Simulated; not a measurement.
# The substitutional impurity Ge_O in ZnO (P6_3mc) at charge 0, part 2 of 2

Wanted: the geometry of Ge_O at charge 0 in ZnO (P6_3mc), and the states that it brings. We take a cell of 72 host atoms with 1 O taken out and 1 Ge put in.

Plane-wave PAW DFT, r2SCAN; relaxation and single points of a defect supercell.

So far: Starting point; Relaxation, r2SCAN.

## (2) Relaxation, r2SCAN (continued)

Level of this step: plane-wave PAW DFT, r2SCAN; relaxation of all atoms of a defect supercell; PAW set soft_1.

Relaxation path:

| step | energy less that of the first step (eV) | largest force component (eV/Å) |
| --- | --- | --- |
| 1 | 0.0000 | 7.3558 |
| 2 | -3.7986 | 2.5232 |
| 3 | -4.9677 | 0.8791 |
| 4 | -5.2442 | 0.2631 |
| 5 | -5.2124 | 0.4318 |
| 6 | -5.2719 | 0.0566 |
| 7 | -5.2731 | 0.0267 |
| 8 | -5.2733 | 0.0459 |
| 9 | -5.2741 | 0.0136 |
| 10 | -5.2741 | 0.0137 |

Relaxation step 5 was tried and not accepted.

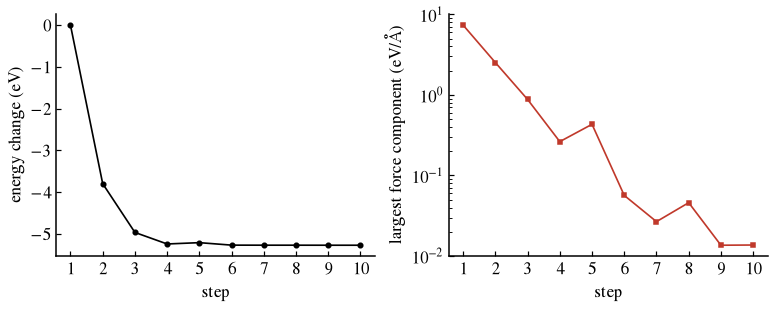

Energy and largest force along the relaxation.

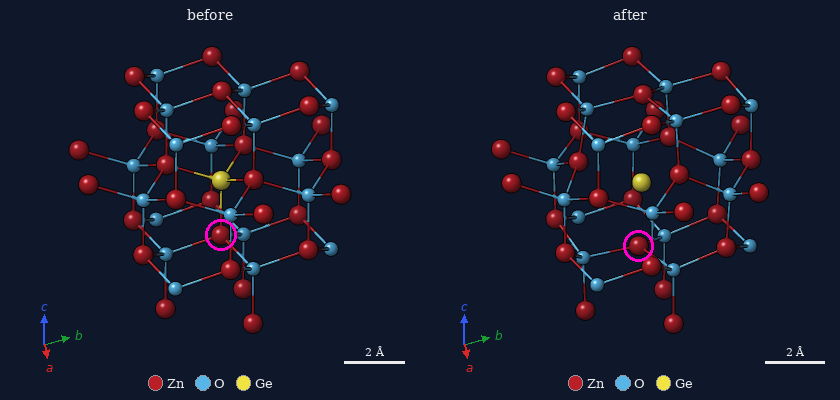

Before and after: the atoms that start within 5 Å of the centre. Zn33, which moves most, is ringed if it is among them.

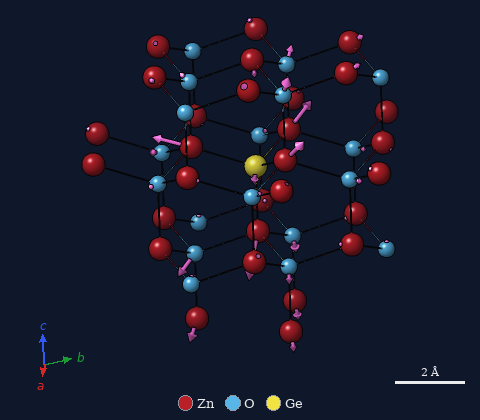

Displacements in the relaxation from the typed sites near the centre, exaggerated, the mean shift taken out; the longest in the cell stands for 0.49 Å.

The atoms that moved most (Å, from the sites as typed, ahead of the random displacement, the mean shift of all atoms taken out):

| atom | dx | dy | dz | length |
| --- | --- | --- | --- | --- |
| Zn33 | -0.033 | -0.101 | -0.475 | 0.487 |
| Zn38 | -0.242 | 0.193 | 0.188 | 0.362 |
| Zn30 | -0.021 | -0.333 | 0.092 | 0.346 |
| Zn62 | 0.139 | 0.167 | 0.199 | 0.295 |
| O28 | 0.001 | -0.153 | -0.206 | 0.257 |
| O64 | 0.085 | 0.053 | 0.180 | 0.206 |
| Zn26 | -0.001 | -0.060 | -0.183 | 0.193 |
| O36 | -0.049 | 0.022 | -0.147 | 0.157 |

The largest force component ends at 0.0137 eV/Å, within the tolerance of 0.02 eV/Å. The energy fell by 5.27 eV, counted from the randomly displaced start.

Neighbours of Ge35 at the end:

| atom | distance (Å) |
| --- | --- |
| Zn62 | 2.303 |
| Zn33 | 2.335 |
| Zn30 | 2.342 |
| Zn38 | 2.357 |
| O60 | 3.231 |
| O36 | 3.253 |
| O11 | 3.253 |
| Zn37 | 3.262 |
| O59 | 3.267 |
| O27 | 3.296 |
| O43 | 3.305 |
| O3 | 3.314 |

## (3) Single point

Defect states can disperse in a cell of this size, so the energy is taken again at a 2×2×2 shifted mesh, on the relaxed structure. This run also reports how far each state near the gap is spread, and the spin density at the nuclei.

The sampling is now a 2×2×2 shifted mesh.

Input file q0_M2.point/input.yaml:

```yaml
crystal:
  checkpoint: "../q0_M2.relax.run"
  host: checkpoint
basis:
  ecutwfc: 500
  xc_grid: 2
hamiltonian:
  xc: r2scan
  pseudopotentials: { kind: paw, paw: { folder: soft_1 } }
kpoints:
  mp_grid: { grid: [2, 2, 2], shift: [0.5, 0.5, 0.5] }
magnetization:
  spin_polarized: true
  initial_magnetization: 2
  spin_locking: { lock_magnetization: hard }
scf:
  occupations: { method: fermi_dirac, width: 0.01 }
  max_iter: 100
output:
  forces: true
  eigenvalues: true
  charged_corrections:
    epsilon: [5.3, 5.3, 5.34]
    static_epsilon: [10.07, 10.07, 10.93]
    defect_position: [0.555556, 0.444444, 0.439946]
  eigenstates: { localisation: true }
  populations: true
  efg: {}
  band_densities: [{ bands: [v1, v1] }, { bands: [c1, c1] }]
  write_density: true
  write_potential: true
  volumetric_format: npy
checkpoint:
  read: "../q0_M2.relax.run"
  write: "../q0_M2.point.run"
  compress: false
  write_wavefunctions: false
  write_every: 100000
```

On the command line:

```sh
> dft run input.yaml --threads 4 --pin off --max-ram 15073MiB --backend cpu --events-out ev --progress --plain --runs-dir out
```

Numbers of over 12 decimals in the logs are rounded to 6 here.

Log:

```text
[...]
crystal.checkpoint: the structure is that of <dir>, a `relax` run, at its step 10: its result, under r2scan at a charge of 0 e; 72 atoms read, 0 with a starting moment; crystal.structure_sha256 for this input is
[...]
Crystal: 72 atoms, lattice volume = 850.248 Å³
Basis set: ecut = 500 eV, 21561 PW (Γ), exchange–correlation on 144×144×160 points (8 copies of the dense FFT grid, shifted against one another)
Bands: 401, of which v1, the nominal top of the filled ones, is band 328 counted from 1 (327 counted from 0)
Symmetry: 1 space group operations
[...]
k-points: 4 of 8 (time reversal used)
[...]
Stability of the state it starts from, as read at its close in the collinear treatment: not read, because the mixer in use, unlike msr1, does not test its closes by its own steps (another_mixer); its run was given moments
Starting moments: Σ|m| = 2 μB on 72 of 72 sites; this step starts from the density that it was given
[...]
SCF iter  13: F=-143947.017349 eV  HF=-143947.017349 eV  |F-HF|=1.34e-9  |Δ(HF+E_count)|=   1.28e-9  Δρ=7.35e-7 (↑6.95e-7 ↓7.35e-7)  dr2=1.35e-8  dr2_τ=6.46e-11  dr2_m=2.68e-10  M=2.000 μB ∫|m|=2.139 μB  ethr=8.00e-12  ⟨swp⟩=8.0  Hψ=18662  notcnv=0
SCF 1 converged in 13 iterations: F = -143947.017349 eV  dr2 = 1.35e-8
[...]
this state was not tested for a lower state beside it, because the mixer in use, unlike msr1, does not test its closes by its own steps (another_mixer; see scf.mixing.algorithm and scf.lower_state_search)
SCF converged after 13 iterations
Magnetization: 2.0000 μB (329.0000 up, 327.0000 down)
Absolute magnetization: 2.1486 μB (∫|ρ↑−ρ↓|, with the PAW one-centre terms)
[...]
Per-site moments (μB) at R_I (Å): [(-2.0023614356420084e-5, 0.810401), (0.00018886, 0.809967), (0.048932, 0.797857), [... 69 left out ...]
Free energy (F): -143947.017349 eV
[...]
Internal energy: -143947.017349 eV  (E = F + TS)
E sigma→0 (E₀):  -143947.017349 eV
Fermi energy:    8.731485 (↑ 8.827549, ↓ 8.731485) eV
[...]
--- Forces (eV/Å), atoms counted from 1 ---
  atom   1  Zn     0.00679290     0.01299940    -0.10128567
  atom   2  Zn     0.01489613     0.00360779    -0.00666895
  [... 8 atoms left out ...]
  atom  11  O      0.00767635    -0.01644460    -0.01309665
  [... 15 atoms left out ...]
  atom  27  O     -0.05361889     0.03016077    -0.00703975
  [... 2 atoms left out ...]
  atom  30  Zn     0.04485711    -0.05275785     0.12685641
  [... 1 atom left out ...]
  atom  32  O     -0.00417644    -0.04135294    -0.02445948
  atom  33  Zn     0.00683589     0.03200148     0.17237119
  [... 1 atom left out ...]
  atom  35  Ge    -0.05230963     0.00871298    -0.17744576
  [... 1 atom left out ...]
  atom  37  Zn    -0.03446441    -0.00227900    -0.02269894
  atom  38  Zn     0.03234970    -0.04443843     0.05744578
  [... 20 atoms left out ...]
  atom  59  O     -0.05541863     0.01920138     0.00262822
  [... 2 atoms left out ...]
  atom  62  Zn     0.11605039    -0.02293254     0.11651023
  [... 10 atoms left out ...]
  max |Σ_I F_I| component: 1.17e-2 eV/Å
--- PAW observables at the nuclei: V_zz in 10²¹ V/m², potentials from the cell's mean, atoms counted from 1 ---
  [... 20 lines on atoms farther from the defect left out ...]
  atom  11  O  V_zz =    +1.522999   η = 0.0294   by run symmetry: allowed
            electrostatic potential = -624.064910 V   contact ρ = 2155.732963 e/Å³   contact ρ_s (e/Å³): all electrons +0.565085, valence +0.662002
  [... 30 lines on atoms farther from the defect left out ...]
  atom  27  O  V_zz =    +1.711270   η = 0.4826   by run symmetry: allowed
[...]
atom  30  Zn V_zz =    +7.819854   η = 0.2089   by run symmetry: allowed
[...]
atom  32  O  V_zz =    +0.999511   η = 0.7854   by run symmetry: allowed
[...]
atom  33  Zn V_zz =    +4.539166   η = 0.5802   by run symmetry: allowed
[...]
atom  35  Ge V_zz =   -23.134528   η = 0.0546   by run symmetry: allowed
[...]
atom  37  Zn V_zz =    +2.334283   η = 0.4736   by run symmetry: allowed
[...]
atom  38  Zn V_zz =    +7.632421   η = 0.1729   by run symmetry: allowed
[...]
atom  59  O  V_zz =    +1.262507   η = 0.2772   by run symmetry: allowed
[...]
atom  62  Zn V_zz =    -2.789789   η = 0.9727   by run symmetry: allowed
[...]
--- Band table (eV; the first three rows and the last of 8) ---
[...]
[... further k-points left out ...]
--- Löwdin populations: 72 sites ---
  site symbol       q [e]    m [muB]
     0     Zn     10.5161    -0.0013
     1     Zn     10.5170    -0.0002
  [... 8 atoms left out ...]
    10      O      7.2936     0.0626
  [... 15 atoms left out ...]
    26      O      7.2977     0.0534
  [... 2 atoms left out ...]
    29     Zn     10.5499     0.0336
  [... 1 atom left out ...]
    31      O      7.2978     0.0506
    32     Zn     10.5532     0.0072
  [... 1 atom left out ...]
    34     Ge     15.3294     1.3397
  [... 1 atom left out ...]
    36     Zn     10.5192    -0.0015
    37     Zn     10.5522     0.0302
  [... 20 atoms left out ...]
    58      O      7.2988     0.0528
  [... 2 atoms left out ...]
    61     Zn     10.5730     0.0171
  [... 10 atoms left out ...]
  spilling = 0.009102 (of n_electrons = 656.000000)
--- Band densities, each state counted as filled ---
  window                                       electrons  max residual (eV)  cut levels
  bands: [v1, v1]                    1.000000 + 1.000000             3.9e-4           0
  bands: [c1, c1]                    1.000000 + 1.000000             4.0e-4           0
```

Wall time 8.9 min (4 threads of Arm Neoverse V2, shared host); peak memory 8.4 GiB.

The column dr2 measures how far the density is from self-consistency, as an energy; F and HF (Harris–Foulkes) agree once it is small.

Under r2SCAN at a 2×2×2 shifted mesh the largest force component on this structure is 0.18 eV/Å, so it isn't at rest in these settings.

From eigenstates.tsv, first k-point; energies on the run's zero. The participation number counts the atoms that a state is spread over, of 72; bands count from 0.

| spin | band | energy (eV) | occupation | participation | largest share on | share |
| --- | --- | --- | --- | --- | --- | --- |
| down | 321 | 6.691 | 1.00 | 54.5 | O12 | 0.04 |
| down | 322 | 6.708 | 1.00 | 54.7 | O36 | 0.04 |
| down | 323 | 6.718 | 1.00 | 51.9 | O44 | 0.04 |
| down | 324 | 6.836 | 1.00 | 56.4 | O20 | 0.03 |
| down | 325 | 6.913 | 1.00 | 52.8 | O52 | 0.03 |
| down | 326 | 8.419 | 1.00 | 7.6 | Ge35 | 0.31 |
| down | 327 | 9.028 | 0.00 | 7.4 | Ge35 | 0.32 |
| down | 328 | 9.174 | 0.00 | 6.8 | Ge35 | 0.33 |
| down | 329 | 9.984 | 0.00 | 65.8 | Ge35 | 0.04 |
| down | 330 | 10.799 | 0.00 | 57.3 | Ge35 | 0.04 |
| down | 331 | 10.907 | 0.00 | 55.6 | Zn69 | 0.03 |
| up | 323 | 6.698 | 1.00 | 50.5 | O44 | 0.04 |
| up | 324 | 6.817 | 1.00 | 55.4 | O20 | 0.03 |
| up | 325 | 6.896 | 1.00 | 50.8 | O71 | 0.03 |
| up | 326 | 7.938 | 1.00 | 6.5 | Ge35 | 0.35 |
| up | 327 | 8.108 | 1.00 | 6.4 | Ge35 | 0.35 |
| up | 328 | 8.230 | 1.00 | 7.2 | Ge35 | 0.32 |
| up | 329 | 9.930 | 0.00 | 69.5 | Ge35 | 0.03 |
| up | 330 | 10.720 | 0.00 | 59.4 | O48 | 0.03 |
| up | 331 | 10.842 | 0.00 | 56.6 | O39 | 0.03 |
| up | 332 | 11.047 | 0.00 | 67.7 | O19 | 0.02 |
| up | 333 | 11.587 | 0.00 | 58.4 | O52 | 0.03 |

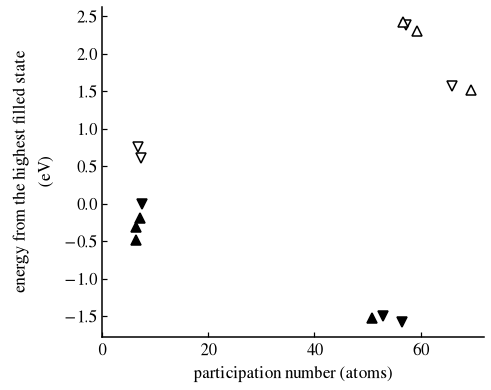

States next to the filling edge at the first k-point: energy against spread. Filled marks are occupied, open marks empty; triangles up and down are the spins.

Under r2SCAN at the first k-point of a 2×2×2 shifted mesh, the highest filled state is spin down, spread over 8 of 72 atoms, and the lowest empty one, 0.61 eV above it, is spin down, spread over 7 of 72 atoms.

Löwdin populations of the atoms near the centre, and their excess over far atoms of the same element, which can also hold differences between inequivalent host sites (the log counts sites from 0):

| atom | distance from the centre (Å) | electrons | excess |
| --- | --- | --- | --- |
| Ge35 | 0.12 | 15.329 | - |
| Zn62 | 2.24 | 10.573 | 0.056 |
| Zn30 | 2.31 | 10.550 | 0.032 |
| Zn38 | 2.32 | 10.552 | 0.035 |
| Zn33 | 2.45 | 10.553 | 0.036 |
| Zn37 | 3.14 | 10.519 | 0.002 |
| O59 | 3.25 | 7.299 | -0.020 |
| O11 | 3.27 | 7.294 | -0.025 |

The largest moments in the atoms' spheres: Ge35 0.35, O11 0.06, O59 0.05, O27 0.05, Zn30 0.05, O32 0.05 μB.

Isotropic hyperfine couplings from the contact spin densities (Fermi contact term with core polarisation, no dipolar part), the largest:

| atom | isotope | distance from the centre (Å) | contact spin density (e/Å³) | A (MHz) |
| --- | --- | --- | --- | --- |
| Zn30 | 67Zn | 2.31 | 2.82 | 58.6 |
| Zn38 | 67Zn | 2.32 | 2.48 | 51.5 |
| Zn62 | 67Zn | 2.24 | 1.42 | 29.4 |
| O11 | 17O | 3.27 | 0.565 | -25.4 |
| O59 | 17O | 3.25 | 0.528 | -23.7 |
| O27 | 17O | 3.30 | 0.444 | -19.9 |
| O32 | 17O | 3.28 | 0.407 | -18.3 |
| O43 | 17O | 3.30 | 0.398 | -17.9 |
| O60 | 17O | 3.31 | 0.377 | -16.9 |
| O3 | 17O | 3.33 | 0.295 | -13.3 |

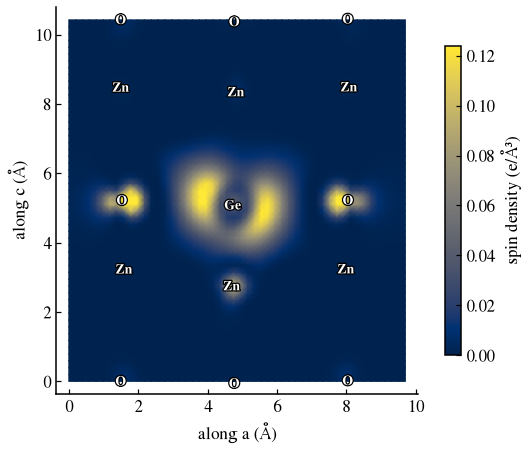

Spin density in the ac plane at fractional y = 0.444, through the centre, with atoms of Zn and O and Ge within 0.45 Å of it.

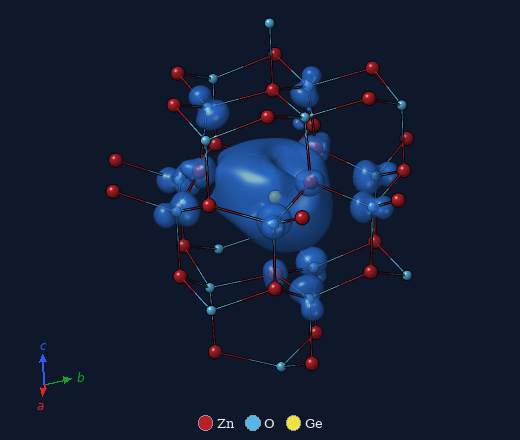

Surface of spin density = 0.022 e/Å³, which holds about 70 % of the integral of its size. Atoms within 5.5 Å of the centre are drawn.

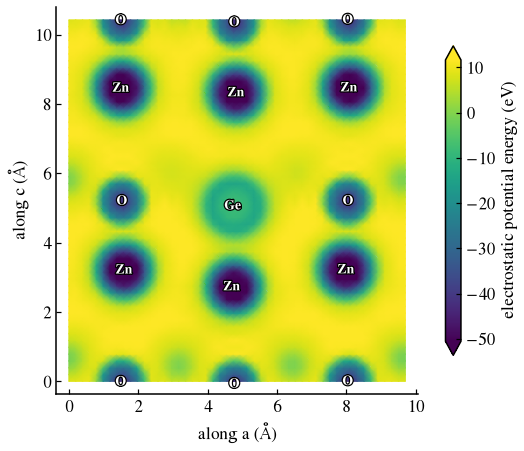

Electrostatic potential energy in the ac plane at fractional y = 0.444, through the centre, with atoms of Zn and O and Ge within 0.45 Å of it. With pseudopotentials it is smooth inside the atoms' cores, unlike the true potential.

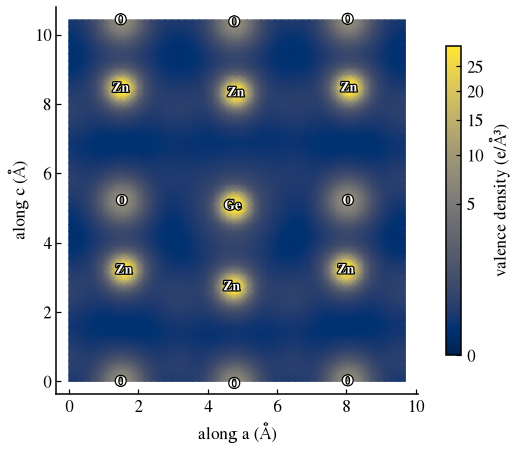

Valence density in the ac plane at fractional y = 0.444, through the centre, with atoms of Zn and O and Ge within 0.45 Å of it. It is the smooth field of the valence electrons, not physical close to the nuclei. The colour scale is stretched toward low values.

From the caveats of place-levels on the r2SCAN run of this state at a 2×2×2 shifted mesh, each cut to its opening words:

- charge 0 (2 μB): its displacements don't fall off away from the defect: farther atoms stand 0.045 Å off the host's places
- charge 0 (2 μB): flagged: stability check not made

## (4) Results

```yaml
charge: 0
total_moment: 2.00 μB, locked in the input
energy_gained_in_the_first_finished_relaxation_of_this_state_as_set_up: 5.27 eV, from the randomly displaced start
largest_displacement_from_the_ideal_sites: 0.49 Å
neighbours_of_ge35: Zn 2.30, Zn 2.34, Zn 2.34, Zn 2.36, O 3.23, O 3.25, O 3.25, Zn 3.26, O 3.27, O 3.30, O 3.30 Å
move_of_ge35_off_its_site: 0.12 Å
highest_filled_state_at_the_first_k_point: spin down, spread over 8 of 72 atoms
lowest_empty_state_at_the_first_k_point: 0.61 eV above it, spin down, spread over 7 of 72 atoms
```

**Reading.** At charge 0 the cell relaxes by 5.27 eV from its start (a figure that depends in part on that start) in its first finished relaxation; after the last one (r2SCAN) atoms stand up to 0.49 Å from the ideal sites; at the first k-point the highest filled state is spread over 8 of 72 atoms and the lowest empty one lies 0.61 eV above it. place-levels (r2SCAN) holds charge 0 at 2 μB (lowest) and 0 μB (0.38 eV over the lowest), and puts (0/−1) at 1.35 eV (with band filling) (no change of the lowest state) above the valence top, with a gap of 1.23 eV. The energy fell by 5.274 eV from the randomly displaced start; against the sites as typed, Zn33 ends farthest off, by 0.49 Å, once the mean shift is taken out. What this leaves open: r2SCAN makes the gap too small and tends to spread out bound carriers; force components of up to 0.18 eV/Å remain in a run at the final settings.

[Logs are printed without paths, hosts, clocks, repeated set-up lines and the standing remarks that a program may print on its own settings, such as how far it seeks lower states.]

[Hosts, paths, dates, database ids (printed as entryN), source tags and the programs' standing remarks are cut or masked in the printed files.]

[A defect's name tells the site on which it was built; relaxed atoms can leave that site.]

[For some hosts the program warned that the k-mesh of the response run may be too coarse for force constants and the static dielectric constant; such warnings are not shown here.]
